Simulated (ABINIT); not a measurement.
## A GW chain in ABINIT: CaS (Oldhamite)

Aim: the G0W0 gap of CaS (Oldhamite) on PBE, step by step.

Method: PBE and many-body steps on it, plane waves, in ABINIT 10.8.3.

The database entry behind the starting cell differs from later determinations by our own check (0.1 to 0.3 % short, probably kX units), so it need not match the best structure at ambient conditions.

### Step 1. Starting point

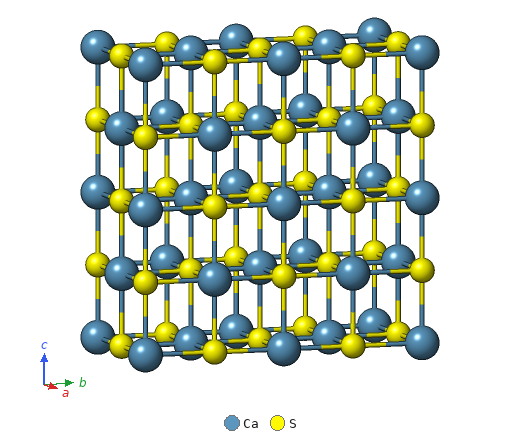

The cell as given, slightly off an axis (calcium blue, sulfur yellow). 1×2×2 cells are drawn. This picture shows the conventional cell, with its axes. Some periodic images of atoms are drawn too.

The cell and positions come from the Crystallography Open Database and are kept as given unless a step says otherwise.

### Step 2. Ground state

This step: ABINIT 10.8.3; DFT, PBE, plane waves, norm-conserving pseudopotentials.

The ground-state density comes first.

Input file run.abi:

```
acell 3*1.0 Angstrom
rprim 
  -0.000000000000 2.843000000000 2.843000000000
  2.843000000000 -0.000000000000 2.843000000000
  2.843000000000 2.843000000000 -0.000000000000
ntypat 2
znucl 20 16
natom 2
typat 1 2
xred 
  0.000000000000 0.000000000000 0.000000000000
  0.500000000000 0.500000000000 0.500000000000
pp_dirpath "pseudos"
pseudos "Ca.upf, S.upf"
ecut 28
ngkpt 6 6 6
nshiftk 1
shiftk 0 0 0
kptopt 1
chksymbreak 0
nband 13
occopt 1
tolvrs 1e-10
nstep 60
prtwf 0
optforces 0
optstress 0
indata_prefix "in"
outdata_prefix "out"
tmpdata_prefix "tmp"
```

Command:

```bash
OMP_NUM_THREADS=1 mpirun -n 4 abinit run.abi > log
```

Numbers of over 12 decimals in the logs are rounded to 6 here.

The program printed:

```text
.Version 10.8.3 of ABINIT. v10.8.2 released Aug 2026.

 Symmetries : space group Fm -3 m (#225); Bravais cF (face-center cubic)
================================================================================
 Values of the parameters that define the memory need of the present run
     intxc =       0    ionmov =       0      iscf =       7    lmnmax =       6
     lnmax =       6     mgfft =      40  mpssoang =       3    mqgrid =    3001
     natom =       2  nloc_mem =       1    nspden =       1   nspinor =       1
    nsppol =       1      nsym =      48    n1xccc =    2501    ntypat =       2
    occopt =       1   xclevel =       2
-    mband =          13        mffmem =           1         mkmem =           4
       mpw =        2210          nfft =       64000          nkpt =          16
================================================================================
  Rough estimation (10% accuracy) of disk space for files :
================================================================================

--------------------------------------------------------------------------------
------------- Echo of variables that govern the present computation ------------
--------------------------------------------------------------------------------
 -outvars: echo values of preprocessed input variables --------
            acell      1.8897261259E+00  1.8897261259E+00  1.8897261259E+00 Bohr

      chksymbreak           0
             ecut      2.80000000E+01 Hartree
-          fftalg         312

              ixc     -101130
              kpt      0.00000000E+00  0.00000000E+00  0.00000000E+00
                       1.66666667E-01  0.00000000E+00  0.00000000E+00
                       3.33333333E-01  0.00000000E+00  0.00000000E+00
                       5.00000000E-01  0.00000000E+00  0.00000000E+00
                       1.66666667E-01  1.66666667E-01  0.00000000E+00
                       3.33333333E-01  1.66666667E-01  0.00000000E+00
                       5.00000000E-01  1.66666667E-01  0.00000000E+00
                      -3.33333333E-01  1.66666667E-01  0.00000000E+00
                      -1.66666667E-01  1.66666667E-01  0.00000000E+00
   [... 5 further rows ...]
                      -3.33333333E-01  3.33333333E-01  1.66666667E-01
                      -3.33333333E-01  5.00000000E-01  1.66666667E-01
         kptrlatt        6    0    0      0    6    0      0    0    6
          kptrlen      4.55871010E+01
P           mkmem           4
            natom           2
            nband          13
            ngfft          40      40      40
             nkpt          16
            nstep          60
             nsym          48
           ntypat           2
              occ      2.000000  2.000000  2.000000  2.000000  2.000000  2.000000
                       2.000000  2.000000  0.000000  0.000000  0.000000  0.000000
                       0.000000
        optforces           0
        optstress           0
            prtwf           0
            rprim     -0.0000000000E+00  2.8430000000E+00  2.8430000000E+00
[...]
spgroup         225

           tolvrs      1.00000000E-10

             xred      0.0000000000E+00  0.0000000000E+00  0.0000000000E+00
[...]
znucl       20.00000   16.00000

================================================================================

 chkinp: Checking input parameters for consistency.

================================================================================
== DATASET  1 ==================================================================
-   mpi_nproc: 4, omp_nthreads: 1 (-1 if OMP is not activated)

--- !DatasetInfo
iteration_state: {dtset: 1, }
dimensions: {natom: 2, nkpt: 16, mband: 13, nsppol: 1, nspinor: 1, nspden: 1, mpw: 2210, }
cutoff_energies: {ecut:  28.0, pawecutdg:  -1.0, }
electrons: {nelect:   1.60000000E+01, charge:   0.00000000E+00, occopt:   1.00000000E+00, tsmear:   1.00000000E-02, }

 Real(R)+Recip(G) space primitive vectors, cartesian coordinates (Bohr,Bohr^-1):
 R(1)=  0.0000000  5.3724914  5.3724914  G(1)= -0.0930667  0.0930667  0.0930667
 R(2)=  5.3724914  0.0000000  5.3724914  G(2)=  0.0930667 -0.0930667  0.0930667
 R(3)=  5.3724914  5.3724914  0.0000000  G(3)=  0.0930667  0.0930667 -0.0930667
 Unit cell volume ucvol=  3.1013957E+02 bohr^3
 Angles (23,13,12)=  6.00000000E+01  6.00000000E+01  6.00000000E+01 degrees

 getcut: wavevector=  0.0000  0.0000  0.0000  ngfft=  40  40  40
         ecut(hartree)=     28.000   => boxcut(ratio)=   2.21017

 getcut : COMMENT -
  Note that boxcut > 2.2 ; recall that boxcut=Gcut(box)/Gcut(sphere) = 2
  is sufficient for exact treatment of convolution.
  Such a large boxcut is a waste : you could raise ecut
  e.g. ecut=   34.193873 Hartrees makes boxcut=2

--- Pseudopotential description ------------------------------------------------
- Ca Generated using ONCVPSP code by D. R. Hamann
- 20.00000  10.00000  171031                  znucl, zion, pspdat
12 -101130 2 -1 1766                          pspcod,pspxc,lmax,lloc,mmax
     nproj     2     2     2
  pspatm : epsatm=   12.33471919
         --- l  ekb(1:nproj) -->
[...]
pspatm: atomic psp has been read  and splines computed

- S Generated using ONCVPSP code by D. R. Hamann
- 16.00000   6.00000  171031                  znucl, zion, pspdat
12 -101130 2 -1 1146                          pspcod,pspxc,lmax,lloc,mmax
     nproj     2     2     2
  pspatm : epsatm=    9.01821529
         --- l  ekb(1:nproj) -->
[...]
2   -3.547662   -0.986524
 pspatm: atomic psp has been read  and splines computed

   3.41646952E+02                                ecore*ucvol(ha*bohr**3)
--------------------------------------------------------------------------------

_setup2: Arith. and geom. avg. npw (full set) are    2194.079    2194.054

================================================================================

--- !BeginCycle
iteration_state: {dtset: 1, }
solver: {iscf: 7, nstep: 60, nline: 4, wfoptalg: 0, }
tolerances: {tolvrs: 1.00E-10, }

     iter   Etot(hartree)      deltaE(h)  residm     vres2
 ETOT  1  -49.876104770772    -4.988E+01 9.347E-02 9.002E+01
 ETOT  2  -49.904708272429    -2.860E-02 3.606E-02 2.251E+01
 ETOT  3  -49.908034044516    -3.326E-03 7.276E-03 6.955E-02
 ETOT  4  -49.908043790037    -9.746E-06 1.370E-03 1.576E-03
 ETOT  5  -49.908044050612    -2.606E-07 8.648E-04 3.287E-04
 ETOT  6  -49.908044083362    -3.275E-08 4.114E-04 7.285E-06
 ETOT  7  -49.908044083939    -5.774E-10 3.239E-04 4.443E-07
 ETOT  8  -49.908044083981    -4.179E-11 3.204E-04 6.224E-10
 ETOT  9  -49.908044083983    -2.046E-12 2.377E-04 1.059E-11

 At SCF step    9       vres2   =  1.06E-11 < tolvrs=  1.00E-10 =>converged.

--- !ResultsGS
iteration_state: {dtset: 1, }
comment   : Summary of ground state results
lattice_vectors:
- [ -0.0000000,   5.3724914,   5.3724914, ]
- [  5.3724914,  -0.0000000,   5.3724914, ]
- [  5.3724914,   5.3724914,  -0.0000000, ]
lattice_lengths: [   7.59785,    7.59785,    7.59785, ]
lattice_angles: [ 60.000,  60.000,  60.000, ] # degrees, (23, 13, 12)
lattice_volume:   3.1013957E+02
convergence: {deltae: -2.046E-12, res2:  1.059E-11, residm:  2.377E-04, diffor:  0.000E+00, }
etotal    :  -4.99080441E+01
entropy   :   0.00000000E+00
fermie    :   1.54929128E-01
cartesian_stress_tensor: null
pressure_GPa: null
xred      :
- [  0.0000E+00,   0.0000E+00,   0.0000E+00, Ca]
- [  5.0000E-01,   5.0000E-01,   5.0000E-01,  S]
cartesian_forces: null
force_length_stats: {min: null, max: null, mean: null, }

 Integrated electronic density in atomic spheres:
 ------------------------------------------------
 Atom  Sphere_radius  Integrated_density
    1        2.00000          7.57634939
    2        2.00000          3.91798012
================================================================================

 ----iterations are completed or convergence reached----

 Mean square residual over all n,k,spin=   26.367E-07; max=  23.774E-05
 reduced coordinates (array xred) for    2 atoms
       0.000000000000      0.000000000000      0.000000000000
       0.500000000000      0.500000000000      0.500000000000
 rms dE/dt=  0.0000E+00; max dE/dt=  0.0000E+00; dE/dt below (all hartree)
    1       0.000000000000      0.000000000000      0.000000000000
    2       0.000000000000      0.000000000000      0.000000000000

 cartesian coordinates (angstrom) at end:
    1      0.000000     0.000000     0.000000
    2      2.843000     2.843000     2.843000
 length scales=  1.889726125908  1.889726125908  1.889726125908 bohr
              =  1.000000000000  1.000000000000  1.000000000000 angstroms
 prteigrs : about to open file out_EIG
 Fermi (or HOMO) energy (hartree) =   0.15493   Average Vxc (hartree)=  -0.34626
 Eigenvalues (hartree) for nkpt=  16  k points:
 kpt#   1, nband= 13, wtk=  0.00463, kpt=  0.0000  0.0000  0.0000 (reduced coord)
  -1.28617   -0.58697   -0.58697   -0.58697   -0.26163    0.15493    0.15493    0.15493
   0.30791    0.30791    0.30793    0.30865    0.32966
 prteigrs : prtvol=0 or 1, do not print more k-points.

--- !EnergyTerms
iteration_state     : {dtset: 1, }
comment             : Components of total free energy in Hartree
kinetic             :  1.72031933490145E+01
hartree             :  9.41871708399309E+00
xc                  : -1.05869088750642E+01
Ewald energy        : -3.51005304371926E+01
psp_core            :  1.10159098579617E+00
local_psp           : -3.67428854818475E+01
non_local_psp       :  4.79877929131760E+00
total_energy        : -4.99080440839830E+01
total_energy_eV     : -1.35806706435071E+03
band_energy         : -5.98095942097983E+00

== END DATASET(S) ==============================================================
================================================================================

 -outvars: echo values of variables after computation  --------
           etotal     -4.9908044084E+01
            nband          13
             nkpt          16
          spgroup         225
 [... the other variables as echoed above ...]

 Calculation completed.
```

Elapsed: 6.7 s, on 4 MPI ranks of Arm Neoverse V1, shared host; peak memory 0.28 GiB.

This step gave:

```
total energy               : -1358.0671 eV
gap                        : 2.353 eV
k of the valence top       : 0, 0, 0
k of the conduction bottom : 0.5, 0.5, 0
least direct gap           : 3.162 eV
```

The gap is indirect, with the least direct gap 0.81 eV higher.

### Step 3. Bands along the symmetry lines

Levels along a band path, at the cheap level, show where the edges lie and whether the meshes to come will hold them.

Input file run.abi:

```
acell 3*1.0 Angstrom
rprim 
  -0.000000000000 2.843000000000 2.843000000000
  2.843000000000 -0.000000000000 2.843000000000
  2.843000000000 2.843000000000 -0.000000000000
ntypat 2
znucl 20 16
natom 2
typat 1 2
xred 
  0.000000000000 0.000000000000 0.000000000000
  0.500000000000 0.500000000000 0.500000000000
pp_dirpath "pseudos"
pseudos "Ca.upf, S.upf"
ecut 28
iscf -2
irdden 1
kptopt 0
nkpt 50
kpt 
  0.00000000 0.00000000 0.00000000
  0.06250000 0.00000000 0.06250000
  0.12500000 0.00000000 0.12500000
  0.18750000 0.00000000 0.18750000
  0.25000000 0.00000000 0.25000000
  0.31250000 0.00000000 0.31250000
  0.37500000 0.00000000 0.37500000
  0.43750000 0.00000000 0.43750000
  0.50000000 0.00000000 0.50000000
  0.51562500 0.03125000 0.51562500
  0.53125000 0.06250000 0.53125000
  0.54687500 0.09375000 0.54687500
  0.56250000 0.12500000 0.56250000
  0.57812500 0.15625000 0.57812500
  0.59375000 0.18750000 0.59375000
  0.60937500 0.21875000 0.60937500
  0.62500000 0.25000000 0.62500000
  0.37500000 0.37500000 0.75000000
  0.32812500 0.32812500 0.65625000
  0.28125000 0.28125000 0.56250000
  0.23437500 0.23437500 0.46875000
  0.18750000 0.18750000 0.37500000
  0.14062500 0.14062500 0.28125000
  0.09375000 0.09375000 0.18750000
  0.04687500 0.04687500 0.09375000
  0.00000000 0.00000000 0.00000000
  0.06250000 0.06250000 0.06250000
  0.12500000 0.12500000 0.12500000
  0.18750000 0.18750000 0.18750000
  0.25000000 0.25000000 0.25000000
  0.31250000 0.31250000 0.31250000
  0.37500000 0.37500000 0.37500000
  0.43750000 0.43750000 0.43750000
  0.50000000 0.50000000 0.50000000
  0.50000000 0.46875000 0.53125000
  0.50000000 0.43750000 0.56250000
  0.50000000 0.40625000 0.59375000
  0.50000000 0.37500000 0.62500000
  0.50000000 0.34375000 0.65625000
  0.50000000 0.31250000 0.68750000
  0.50000000 0.28125000 0.71875000
  0.50000000 0.25000000 0.75000000
  0.50000000 0.21875000 0.71875000
  0.50000000 0.18750000 0.68750000
  0.50000000 0.15625000 0.65625000
  0.50000000 0.12500000 0.62500000
  0.50000000 0.09375000 0.59375000
  0.50000000 0.06250000 0.56250000
  0.50000000 0.03125000 0.53125000
  0.50000000 0.00000000 0.50000000
istwfk *1
nband 15
nbdbuf 2
tolwfr 1e-08
nstep 40
prtwf 0
prtvol 0
indata_prefix "in"
outdata_prefix "out"
tmpdata_prefix "tmp"
```

The program printed:

```text
.Version 10.8.3 of ABINIT. v10.8.2 released Aug 2026.

 Symmetries : space group Fm -3 m (#225); Bravais cF (face-center cubic)
[... echo of the input left out ...]
== DATASET  1 ==================================================================
-   mpi_nproc: 4, omp_nthreads: 1 (-1 if OMP is not activated)

--- !DatasetInfo
iteration_state: {dtset: 1, }
dimensions: {natom: 2, nkpt: 50, mband: 15, nsppol: 1, nspinor: 1, nspden: 1, mpw: 2214, }
cutoff_energies: {ecut:  28.0, pawecutdg:  -1.0, }
electrons: {nelect:   1.60000000E+01, charge:   0.00000000E+00, occopt:   1.00000000E+00, tsmear:   1.00000000E-02, }

 Real(R)+Recip(G) space primitive vectors, cartesian coordinates (Bohr,Bohr^-1):
 R(1)=  0.0000000  5.3724914  5.3724914  G(1)= -0.0930667  0.0930667  0.0930667
 R(2)=  5.3724914  0.0000000  5.3724914  G(2)=  0.0930667 -0.0930667  0.0930667
 R(3)=  5.3724914  5.3724914  0.0000000  G(3)=  0.0930667  0.0930667 -0.0930667
 Unit cell volume ucvol=  3.1013957E+02 bohr^3
 Angles (23,13,12)=  6.00000000E+01  6.00000000E+01  6.00000000E+01 degrees

 getcut: wavevector=  0.0000  0.0000  0.0000  ngfft=  40  40  40
         ecut(hartree)=     28.000   => boxcut(ratio)=   2.21017

 getcut : COMMENT -
  Note that boxcut > 2.2 ; recall that boxcut=Gcut(box)/Gcut(sphere) = 2
  is sufficient for exact treatment of convolution.
  Such a large boxcut is a waste : you could raise ecut
  e.g. ecut=   34.193873 Hartrees makes boxcut=2

--- Pseudopotential description ------------------------------------------------
- Ca Generated using ONCVPSP code by D. R. Hamann
- 20.00000  10.00000  171031                  znucl, zion, pspdat
12 -101130 2 -1 1766                          pspcod,pspxc,lmax,lloc,mmax
     nproj     2     2     2
  pspatm : epsatm=   12.33471919
         --- l  ekb(1:nproj) -->
             0   10.063789    0.972391
             1    3.049878    0.471799
             2   -3.406671   -1.078890
 pspatm: atomic psp has been read  and splines computed

- S Generated using ONCVPSP code by D. R. Hamann
- 16.00000   6.00000  171031                  znucl, zion, pspdat
12 -101130 2 -1 1146                          pspcod,pspxc,lmax,lloc,mmax
     nproj     2     2     2
  pspatm : epsatm=    9.01821529
         --- l  ekb(1:nproj) -->
[...]
pspatm: atomic psp has been read  and splines computed

--------------------------------------------------------------------------------

================================================================================
 prteigrs : about to open file out_EIG
 Non-SCF case, kpt    1 (  0.00000  0.00000  0.00000), residuals and eigenvalues=
  9.86E-09  3.25E-09  4.16E-09  6.73E-09  6.15E-09  2.03E-09  4.04E-09  6.04E-09
  5.96E-09  4.17E-09  2.36E-09  3.51E-09  7.57E-09  7.23E-09  3.77E-07
 -1.2862E+00 -5.8697E-01 -5.8697E-01 -5.8697E-01 -2.6163E-01  1.5493E-01
[...]
4.13E-09  8.59E-09  3.37E-09  7.46E-09  5.05E-09  3.39E-09  2.57E-09  8.83E-09
  4.87E-09  6.70E-09  5.65E-09  5.42E-09  8.53E-09  6.03E-09  8.40E-05
[...]
Non-SCF case, kpt   49 (  0.50000  0.03125  0.53125), residuals and eigenvalues=
[...]
Non-SCF case, kpt   50 (  0.50000  0.00000  0.50000), residuals and eigenvalues=
[...]
-1.2856E+00 -5.9153E-01 -5.8878E-01 -5.8878E-01 -2.3857E-01  7.0975E-02
  1.2520E-01  1.2520E-01  2.4141E-01  3.6073E-01  3.7711E-01  4.0432E-01
[...]
--- !ResultsGS
iteration_state: {dtset: 1, }
comment   : Summary of ground state results
lattice_vectors:
- [ -0.0000000,   5.3724914,   5.3724914, ]
- [  5.3724914,  -0.0000000,   5.3724914, ]
- [  5.3724914,   5.3724914,  -0.0000000, ]
lattice_lengths: [   7.59785,    7.59785,    7.59785, ]
lattice_angles: [ 60.000,  60.000,  60.000, ] # degrees, (23, 13, 12)
lattice_volume:   3.1013957E+02
convergence: {deltae:  0.000E+00, res2:  0.000E+00, residm:  9.979E-09, diffor:  0.000E+00, }
etotal    :  -4.99080441E+01
entropy   :   0.00000000E+00
fermie    :   1.54929128E-01
cartesian_stress_tensor: null
pressure_GPa: null
xred      :
- [  0.0000E+00,   0.0000E+00,   0.0000E+00, Ca]
- [  5.0000E-01,   5.0000E-01,   5.0000E-01,  S]
cartesian_forces: null
force_length_stats: {min: null, max: null, mean: null, }

 Integrated electronic density in atomic spheres:
 ------------------------------------------------
 Atom  Sphere_radius  Integrated_density
[...]
================================================================================

 ----iterations are completed or convergence reached----

 Mean square residual over all n,k,spin=   58.380E-10; max=  99.785E-10
 reduced coordinates (array xred) for    2 atoms
       0.000000000000      0.000000000000      0.000000000000
       0.500000000000      0.500000000000      0.500000000000

 cartesian coordinates (angstrom) at end:
    1      0.000000     0.000000     0.000000
    2      2.843000     2.843000     2.843000
 length scales=  1.889726125908  1.889726125908  1.889726125908 bohr
              =  1.000000000000  1.000000000000  1.000000000000 angstroms
 prteigrs : about to open file out_EIG
 Eigenvalues (hartree) for nkpt=  50  k points:
 kpt#   1, nband= 15, wtk=  1.00000, kpt=  0.0000  0.0000  0.0000 (reduced coord)
[...]
kpt#   2, nband= 15, wtk=  1.00000, kpt=  0.0625  0.0000  0.0625 (reduced coord)
[...]
kpt#   3, nband= 15, wtk=  1.00000, kpt=  0.1250  0.0000  0.1250 (reduced coord)
[...]
kpt#  49, nband= 15, wtk=  1.00000, kpt=  0.5000  0.0313  0.5313 (reduced coord)
  -1.28565   -0.59151   -0.58881   -0.58880   -0.23841    0.07125    0.12400    0.12405
   0.24354    0.36189    0.37908    0.40362    0.40407    0.40459    0.53544
 kpt#  50, nband= 15, wtk=  1.00000, kpt=  0.5000  0.0000  0.5000 (reduced coord)
  -1.28564   -0.59153   -0.58878   -0.58878   -0.23857    0.07097    0.12520    0.12520
   0.24141    0.36073    0.37711    0.40432    0.40458    0.40458    0.53677

== END DATASET(S) ==============================================================
================================================================================

 -outvars: echo values of variables after computation  --------
            nband          15
             nkpt          50
          spgroup         225
 [... the other variables as echoed above ...]

 Calculation completed.
```

It took 13 s on 4 MPI ranks; peak memory 0.26 GiB; 50 s of CPU time.

This step gave:

```
gap                        : 2.353 eV
k of the valence top       : 0, 0, 0
k of the conduction bottom : 0.5, 0, 0.5
least direct gap           : 3.162 eV
```

The gap is 2.353 eV, as in the run before at this level.

Electronic bands along the path, in eV, zero at the top of the highest filled band; v1 is the highest filled band, c1 the lowest empty one:

```
    point      v4     v3     v2     v1    c1    c2    c3    c4
        Γ  -11.34   0.00   0.00   0.00  4.16  4.16  4.16  4.18
        X  -10.71  -2.28  -0.81  -0.81  2.35  5.60  6.05  6.79
        U  -10.61  -2.04  -1.87  -1.02  3.68  6.31  6.43  6.44
jump to K  -10.61  -2.04  -1.87  -1.02  3.68  6.31  6.43  6.44
        Γ  -11.34   0.00   0.00   0.00  4.16  4.16  4.16  4.18
        L  -10.52  -3.10  -1.16  -1.16  5.23  6.07  6.20  6.20
        W  -10.59  -1.79  -1.79  -1.55  4.83  4.83  6.01  6.43
        X  -10.71  -2.28  -0.81  -0.81  2.35  5.60  6.05  6.79
```

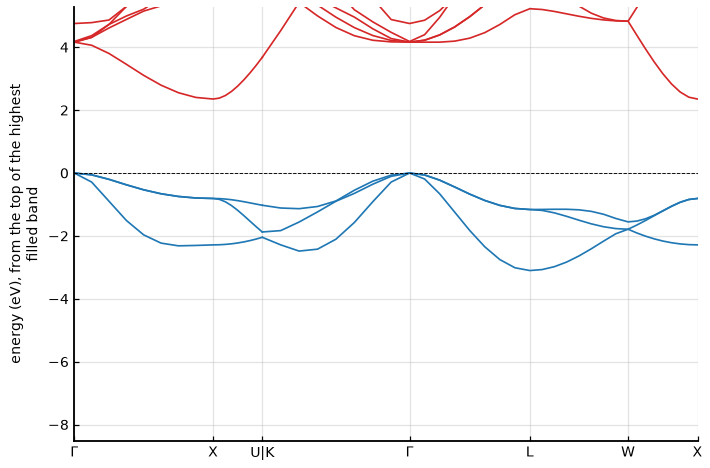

Electronic bands along the path; lines of filled and empty bands in two colours.

(Part 1 of 2 ends here.)

[Paths, hosts, dates, memory and timing lines, banners, echoed tables and standing remarks are left out of the program output.]

[Logs are printed without paths, hosts, clocks, repeated set-up lines and the standing remarks that a program may print on its own settings, such as how far it seeks lower states.]

[Runs of the session that timed out or met a known fault of the program may be left out.]

[Hosts, paths, dates, database ids (printed as entryN), source tags and the programs' standing remarks are cut or masked in the printed files.]

[G0W0 gaps are taken among the corrected bands and points alone; a level outside them can change the order at an edge.]

[Where the unnamed code stands beside ABINIT at settings called matched, ABINIT's density can come from a denser mesh and the files from another edition; pairs whose starting gaps differed by over 0.03 eV were left out, so agreement reads better than it is.]
